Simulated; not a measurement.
# Sc_Si (+1) in a 108-atom cell of SiC (P6_3mc), part 2 of 2

One charge state (+1) of a substitutional impurity in SiC (P6_3mc), run in a cell of 108 host atoms with 1 Si taken out and 1 Sc put in.

Plane-wave PAW DFT, r2SCAN; relaxation and single points of a defect supercell at fixed charge in a uniform background.

So far. Step 2 (Relaxing the atoms, r2SCAN): After 60 cycles the residual stands at 0.21, against 0.16 at cycle 31 and a least value of 0.15. The cap of 60 cycles in the input ended the loop.

## (4) Single point on the relaxed structure

Level of this step: plane-wave PAW DFT, r2SCAN; single point of a charged defect supercell on the structure relaxed with r2SCAN; PAW set soft_1.

Defect states can disperse in a cell of this size, so the energy is taken again at a 2×2×2 shifted mesh, on the relaxed structure. This run also reports how far each state near the gap is spread.

The sampling is now a 2×2×2 shifted mesh.

qp1.point/input.yaml reads:

```yaml
crystal:
  checkpoint: "../qp1.relax_smeared.run"
  host: checkpoint
total_charge: 1
basis:
  ecutwfc: 500
  xc_grid: 2
hamiltonian:
  xc: r2scan
  pseudopotentials: { kind: paw, paw: { folder: soft_1 } }
kpoints:
  mp_grid: { grid: [2, 2, 2], shift: [0.5, 0.5, 0.5] }
scf:
  occupations: { method: fermi_dirac, width: 0.01 }
  max_iter: 60
output:
  forces: true
  eigenvalues: true
  charged_corrections:
    epsilon: [7.09, 7.09, 7.35]
    static_epsilon: [10.43, 10.43, 10.95]
    defect_position: [0.666667, 0.666667, 0.499722]
  eigenstates: { localisation: true }
  populations: true
  band_densities: [{ bands: [v1, v1] }, { bands: [c1, c1] }]
  write_density: true
  write_potential: true
  volumetric_format: npy
checkpoint:
  read: "../qp1.relax_smeared.run"
  write: "../qp1.point.run"
  compress: false
  write_wavefunctions: false
  write_every: 100000
```

Command:

```bash
> dft run input.yaml --threads 4 --pin off --max-ram 15073MiB --backend cpu --events-out ev --progress --plain --runs-dir out
```

Numbers of over 12 decimals in the logs are rounded to 6 here.

Output:

```text
[...]
crystal.checkpoint: the structure is that of <dir>, a `relax` run, at its step 9: its result, under r2scan at a charge of 1 e; 108 atoms read, 0 with a starting moment; crystal.structure_sha256 for this input is
[...]
Crystal: 108 atoms, lattice volume = 1116.095 Å³
Basis set: ecut = 500 eV, 28399 PW (Γ), exchange–correlation on 144×144×240 points (8 copies of the dense FFT grid, shifted against one another)
Bands: 327, of which v1, the nominal top of the filled ones, is band 219 counted from 1 (218 counted from 0)
Symmetry: 1 space group operations
[...]
k-points: 4 of 8 (time reversal used)
[...]
Stability of the state it starts from, as read at its close in the unpolarized treatment: not read negative (Ritz values of 1 − χ₀K, real part plus size of imaginary part, from 1.0 to 1.4, by its mixing steps under no symmetry)
[...]
SCF iter  11: F=-49639.738278 eV  HF=-49639.738278 eV  |F-HF|=4.81e-8  |Δ(HF+E_count)|=   9.35e-8  Δρ=1.64e-6  dr2=7.29e-8  dr2_τ=2.37e-9  ethr=2.28e-11  ⟨swp⟩=19.2  Hψ=11355  notcnv=0
SCF 1 converged in 11 iterations: F = -49639.738278 eV  dr2 = 7.29e-8
[...]
SCF converged after 11 iterations
Free energy (F): -49639.738278 eV
[...]
Internal energy: -49639.727872 eV  (E = F + TS)
E sigma→0 (E₀):  -49639.733075 eV
Entropy (-TS):   -0.010406 eV (-0.096 meV/atom)
Fermi energy:    9.448008 eV
[...]
--- Forces (eV/Å), atoms counted from 1 ---
  atom   1  Si    -0.00705126    -0.01807043    -0.02306169
  atom   2  Si    -0.02660313     0.01112273     0.04095506
  [... 2 atoms left out ...]
  atom   5  Si    -0.16607346    -0.06644080    -0.05734757
  [... 23 atoms left out ...]
  atom  29  Si     0.11254741     0.11562352     0.01500115
  [... 21 atoms left out ...]
  atom  51  Si    -0.06776183    -0.01786330     0.04693844
  [... 1 atom left out ...]
  atom  53  Si    -0.07094839     0.12473562    -0.06049676
  [... 5 atoms left out ...]
  atom  59  C     -0.16070716    -0.12193003     0.03052389
  [... 11 atoms left out ...]
  atom  71  C      0.10109347    -0.00706740    -0.11329048
  [... 17 atoms left out ...]
  atom  89  Si     0.02588861    -0.16250899    -0.01345285
  [... 11 atoms left out ...]
  atom 101  Sc     0.19466574    -0.11270968     0.21005209
  [... 2 atoms left out ...]
  atom 104  C     -0.02733661    -0.01148776    -0.04448666
  [... 2 atoms left out ...]
  atom 107  C      0.00612595     0.11800024    -0.05321422
  [... 1 atom left out ...]
  max |Σ_I F_I| component: 6.38e-2 eV/Å
[...]
F Makov-Payne    = n/a  (the rows are of the electrons' constant alone; dft place-levels tells what screens the charge)
[...]
--- Band table (eV) ---
[...]
[... further k-points left out ...]
--- Löwdin populations: 108 sites ---
  site symbol       q [e]
     0     Si      2.9248
     1     Si      2.9288
  [... 2 atoms left out ...]
     4     Si      2.9492
  [... 23 atoms left out ...]
    28     Si      2.9407
  [... 21 atoms left out ...]
    50     Si      2.9412
  [... 1 atom left out ...]
    52     Si      2.9464
  [... 5 atoms left out ...]
    58      C      4.9835
  [... 11 atoms left out ...]
    70      C      4.8760
  [... 17 atoms left out ...]
    88     Si      2.9409
  [... 11 atoms left out ...]
   100     Sc     10.0055
  [... 2 atoms left out ...]
   103      C      4.9492
  [... 2 atoms left out ...]
   106      C      4.9593
  [... 1 atom left out ...]
  spilling = 0.009938 (of n_electrons = 438.000000)
--- Band densities, each state counted as filled ---
  window                                       electrons  max residual (eV)  cut levels
  bands: [v1, v1]                               2.000000             1.9e-9           0
  bands: [c1, c1]                               2.000000             4.3e-7           0
```

The job ended after 4.1 min (4 threads of Arm Neoverse V1, shared host; peak memory 8.1 GiB).

Under r2SCAN at a 2×2×2 shifted mesh the largest force component on this structure is 0.22 eV/Å, so it isn't at rest in these settings.

From eigenstates.tsv, first k-point; energies on the run's zero. The participation number counts the atoms that a state is spread over, of 108; bands count from 0.

| spin | band | energy (eV) | occupation | participation | largest share on | share |
| --- | --- | --- | --- | --- | --- | --- |
| both | 213 | 8.866 | 2.00 | 69.7 | C107 | 0.04 |
| both | 214 | 8.950 | 2.00 | 63.1 | C104 | 0.04 |
| both | 215 | 8.997 | 2.00 | 67.7 | C59 | 0.04 |
| both | 216 | 9.074 | 2.00 | 50.8 | C107 | 0.07 |
| both | 217 | 9.145 | 2.00 | 63.2 | C107 | 0.06 |
| both | 218 | 9.321 | 2.00 | 20.1 | C104 | 0.14 |
| both | 219 | 9.509 | 0.01 | 12.8 | C71 | 0.21 |
| both | 220 | 12.217 | 0.00 | 58.8 | Sc101 | 0.08 |
| both | 221 | 12.296 | 0.00 | 88.7 | Sc101 | 0.04 |
| both | 222 | 12.541 | 0.00 | 71.6 | Sc101 | 0.06 |
| both | 223 | 12.567 | 0.00 | 68.6 | Sc101 | 0.07 |

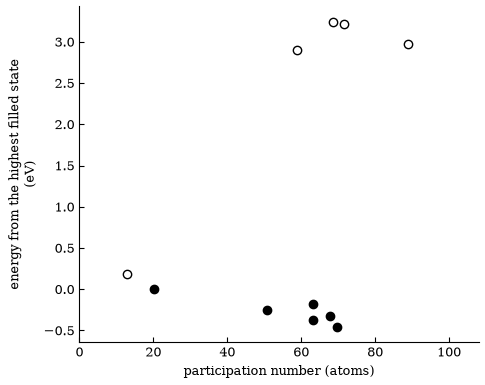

States next to the filling edge at the first k-point: energy against spread. Filled marks are occupied, open marks empty.

Löwdin populations of the atoms near the centre, and their excess over far atoms of the same element, which can also hold differences between inequivalent host sites (the log counts sites from 0):

| atom | distance from the centre (Å) | electrons | excess |
| --- | --- | --- | --- |
| Sc101 | 0.17 | 10.006 | - |
| C59 | 1.99 | 4.983 | 0.014 |
| C107 | 2.07 | 4.959 | -0.010 |
| C104 | 2.15 | 4.949 | -0.021 |
| C71 | 2.25 | 4.876 | -0.094 |
| Si89 | 3.04 | 2.941 | 0.008 |
| Si29 | 3.06 | 2.941 | 0.008 |
| Si53 | 3.08 | 2.946 | 0.013 |

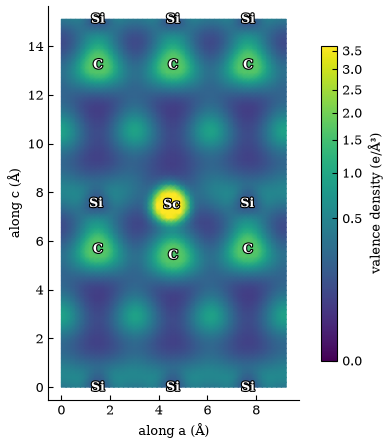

Valence density in the ac plane at fractional y = 0.667, through the centre, with atoms of Si and C and Sc within 0.45 Å of it. It is the smooth field of the valence electrons, not physical close to the nuclei. The colour scale is stretched toward low values.

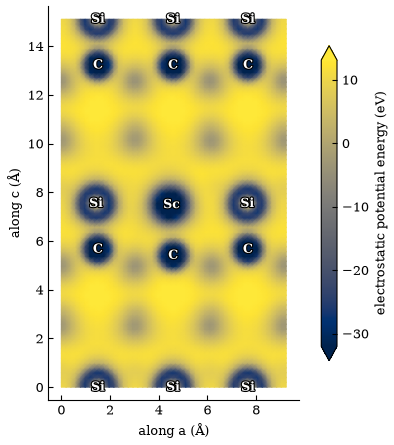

Electrostatic potential energy in the ac plane at fractional y = 0.667, through the centre, with atoms of Si and C and Sc within 0.45 Å of it. With pseudopotentials it is smooth inside the atoms' cores, unlike the true potential.

From the caveats of place-levels on the r2SCAN run of this state at a 2×2×2 shifted mesh, each cut to its opening words:

- charge +1: it parts from the run at its places by a charge that spreads by about 1.5 Å along one vector (1.4 Å or more is wide), by the spins about the atoms, where the [...]
- charge +1: the host's ions (past the first shell or, of a walk that freed a part, those that it held) aren't shown at rest: they stand up to 0.082 Å off their sites, 1.75 [...]
- charge +1: its sublattices stand up to 0.0213 Å off the host's, which by the two runs' forces adds about +0.01 eV to its energy against the host's, and moves the band [...]

## (5) Summary of results

- charge: +1
- total moment: none, the run has no spin polarisation
- energy over the lowest state of this charge, uncorrected: 0.16 eV
- energy gained in the first finished relaxation of this state as set up: 6.92 eV, from the randomly displaced start
- largest displacement from the ideal sites: 0.36 Å
- neighbours of Sc101: C 2.09, C 2.12, C 2.13, C 2.14, Si 2.99, Si 3.00, Si 3.03 Å
- move of Sc101 off its site: 0.17 Å
- states at the filling edge: filled in part

**Reading.** At charge +1 the cell relaxes by 6.92 eV from its start (a figure that depends in part on that start) in its first finished relaxation; after the last one (r2SCAN) atoms stand up to 0.36 Å from the ideal sites. place-levels (r2SCAN) holds charge +1 at 2 μB (lowest) and 0 μB (0.12 eV over the lowest), and puts (+1/0) at -0.11 eV (with band filling) above the valence top, with a gap of 2.37 eV. Another run of this charge, with another spin or start, lies 0.16 eV lower under r2SCAN at a 2×2×2 shifted mesh, a margin that sampling or further relaxation can turn. The energy fell by 6.923 eV from the randomly displaced start; against the sites as typed, C71 ends farthest off, by 0.36 Å, once the mean shift is taken out. Under r2SCAN at a 2×2×2 shifted mesh, some levels at the filling edge are filled in part, under a smearing of 0.01 eV. Fixed occupations did not converge here, and a width of 0.01 eV did. Keep in mind: r2SCAN makes the gap too small and tends to spread out bound carriers; force components of up to 0.22 eV/Å remain in a run at the final settings.

[Logs are printed without paths, hosts, clocks, repeated set-up lines and the standing remarks that a program may print on its own settings, such as how far it seeks lower states.]

[Hosts, paths, dates, database ids (printed as entryN), source tags and the programs' standing remarks are cut or masked in the printed files.]

[A defect's name tells the site on which it was built; relaxed atoms can leave that site.]

[For some hosts the program warned that the k-mesh of the response run may be too coarse for force constants and the static dielectric constant; such warnings are not shown here.]
